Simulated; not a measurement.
**Zr2Cd(001) (Fmmm bulk, the cell from a database of computed structures, not from a measurement, 6 atomic planes (those closer than 0.6 Å count as one), 12 Å, Cd-terminated): images, spectra and barriers**

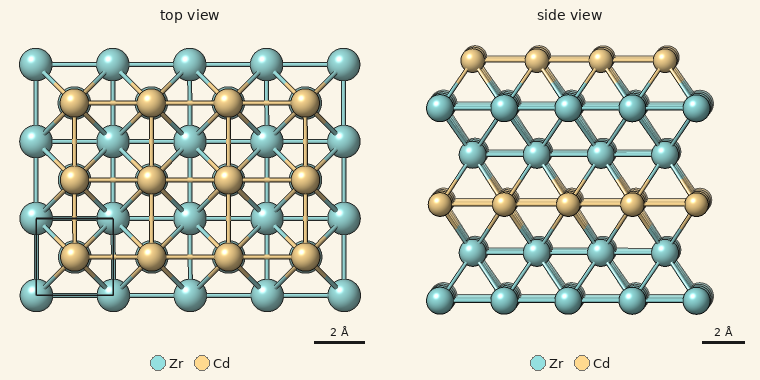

The relaxed structure from above and from the side.

Theory: DFT PBE, scalar-relativistic, plane waves, PAW. Cutoff 420 eV, 19 × 19 k-points, Gaussian smearing 0.1 eV, dipole correction. The slab is a cut without reconstruction beyond its cell, at the source's lattice constants, with its lower half held fixed and the rest relaxed. No spin polarisation. The run couldn't confirm all of its levels under its output density. The run warns that the functional's potential is rough in the thin density of the vacuum, where the tip is; weak contrasts and barriers may feel it.

The STM signal is simulated in the Tersoff–Hamann approximation. Bias windows are sharp sums over the levels of the k mesh.

```
CELL_PARAMETERS angstrom
3.09053 0.00000 0.00000
-0.00851 3.09052 0.00000
0.00000 0.00000 29.63599
ATOMIC_POSITIONS crystal
Zr 0.00000 0.00000 0.30368
Zr 0.50000 0.50000 0.38036
Cd 0.00000 0.00000 0.46012
Zr 0.50000 0.50000 0.53985
Zr 0.00000 0.00000 0.61683
Cd 0.50000 0.50000 0.69306
```

Part 1: One image

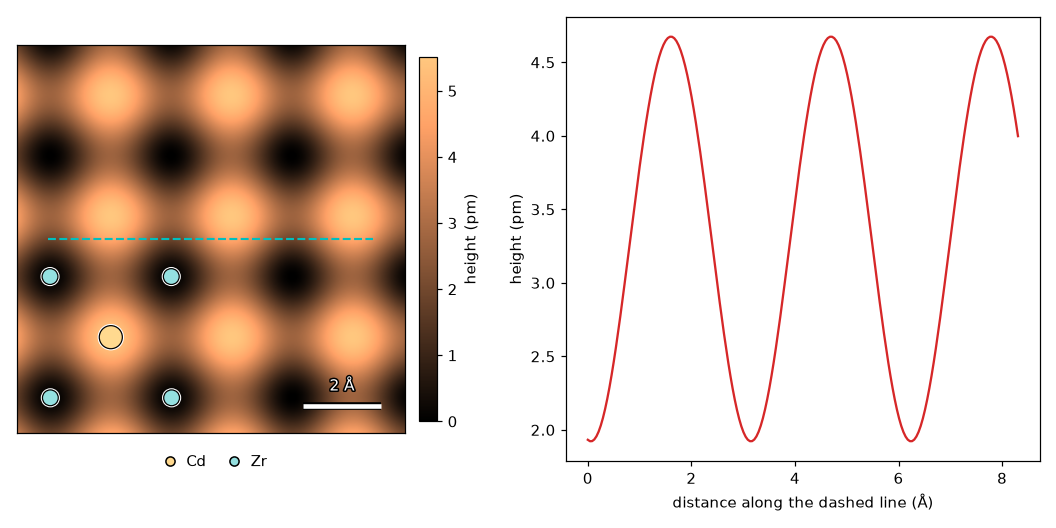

Constant-current image at a set point of 2.6 × 10⁻⁴ e/Å³ of this surface, sample bias +1.00 V. The atoms seen from above are drawn over one corner (deeper ones smaller). The right panel is the profile along the dashed line.

**Assign the bright and dark features to the surface structure.**

The brightest spots lie over the top Cd atoms; the darkest points are over the sites above the Zr atoms 2.3 Å below the top plane. The corrugation is 6 pm at a mean tip height of 4.0 Å. So weak a contrast (6 pm) depends on the k-mesh and on the tip.

Part 2: Approach curves

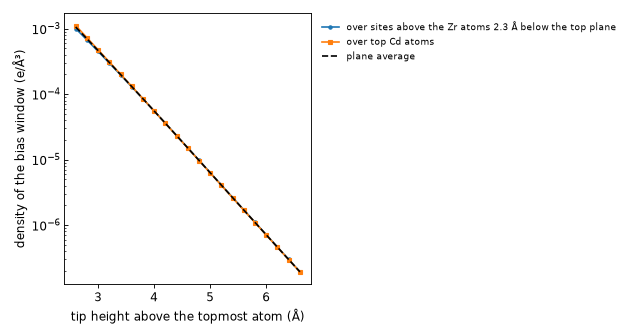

Approach curves over this surface at a sample bias of −1.00 V.

**How fast does the current decay, and what apparent barrier height does that imply?**

Near 4 Å the plane average falls as exp(−2.15 z/Å), a factor of 8.6 per ångström, which gives an apparent barrier of 4.4 eV (0.952 eV Å² times the slope squared). The vacuum level lies 3.66 eV above zero bias. The apparent barrier is above 3.66 eV. At 4 Å the 0.25 eV of states nearest the highest filled state carry 76 % of the density.

Part 3: States by depth

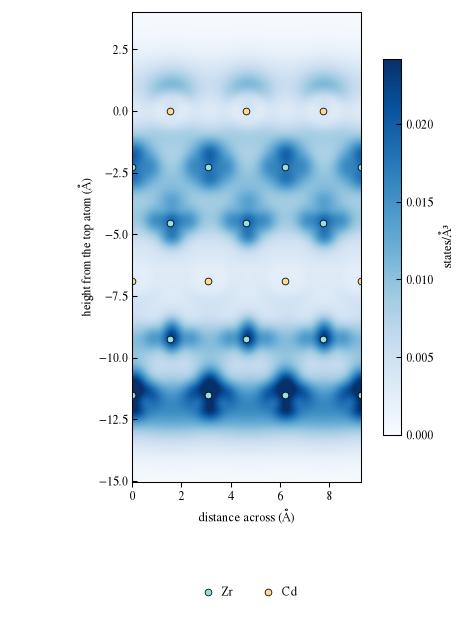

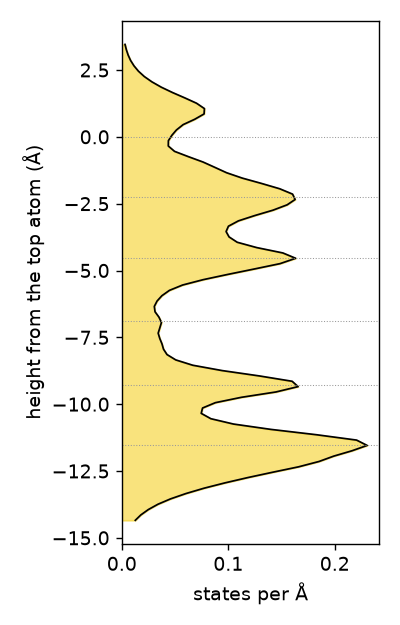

Density of all states between +0.25 and +0.50 eV (zero: the Fermi level) of this surface: side view, averaged along the second cell vector, and the full density summed over planes, the part near the nuclei included (dotted lines mark the atomic planes).

The first picture shows the smooth PAW orbitals' density alone; the shares below count all of it.

**Where in the slab do these states sit?**

The window holds 1.6 states per cell. Shares by plane (space cut midway between planes), top to bottom: Cd 13 %, Zr 19 %, Zr 17 %, Cd 5 %, Zr 15 %, Zr 31 %; the outer planes' shares include the vacuum, and density in a gap between layers is shared out between the planes on either side.

Part 4: Bias series

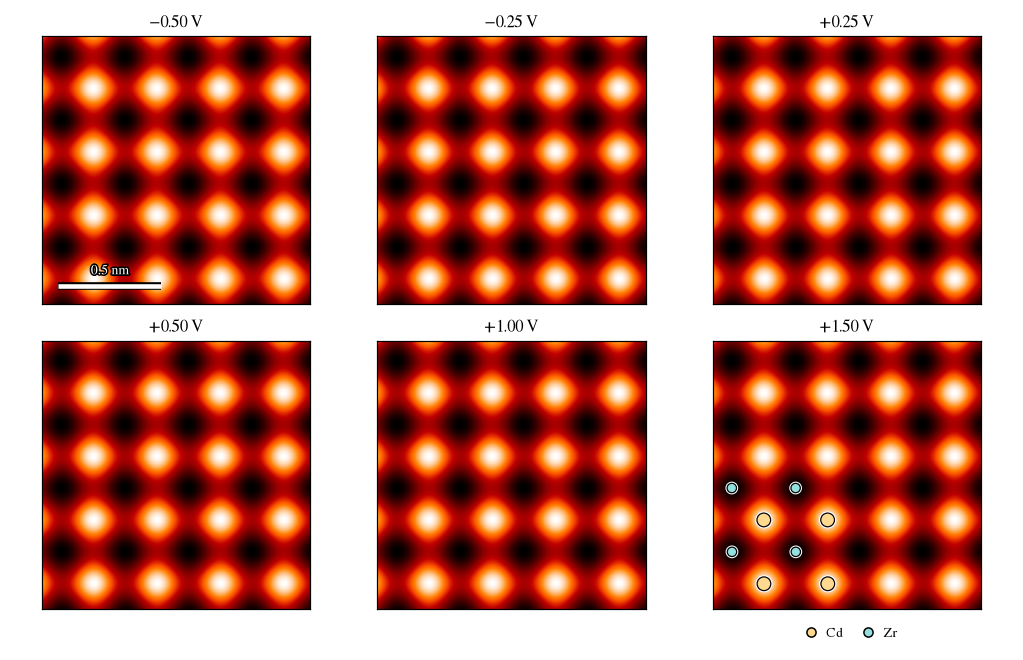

Constant-height images of this surface at 6 sample biases, each on its own colour scale; the last has the atoms seen from above drawn over one corner (deeper ones smaller).

**How do the images change with bias?**

```tsv
bias	height (Å)	bright/dark	brightest over
−0.50 V	3.0	1.1	top Cd atoms
−0.25 V	3.0	1.2	top Cd atoms
+0.25 V	3.0	1.3	top Cd atoms
+0.50 V	3.0	1.3	top Cd atoms
+1.00 V	3.0	1.3	top Cd atoms
+1.50 V	3.0	1.8	top Cd atoms
```

The slab has states at the Fermi level, so this model gives a current down to small biases. Its work function (top face) is 3.66 eV.

The weakest contrasts here depend on the k mesh and on the tip.

Cost: of two timed runs behind this (inputs of 6 atoms), the shorter took 91 s of wall time and the longer 5.6 min, on one thread of Arm Neoverse V1. Of these: PBE relaxation, 91 s. Launch command: `dft run input.yaml --threads 1 --pin off --max-ram 2211MiB --backend cpu --events-out ev --progress --plain --runs-dir out`. The hosts were shared, so the times are rough. The program was a development build.
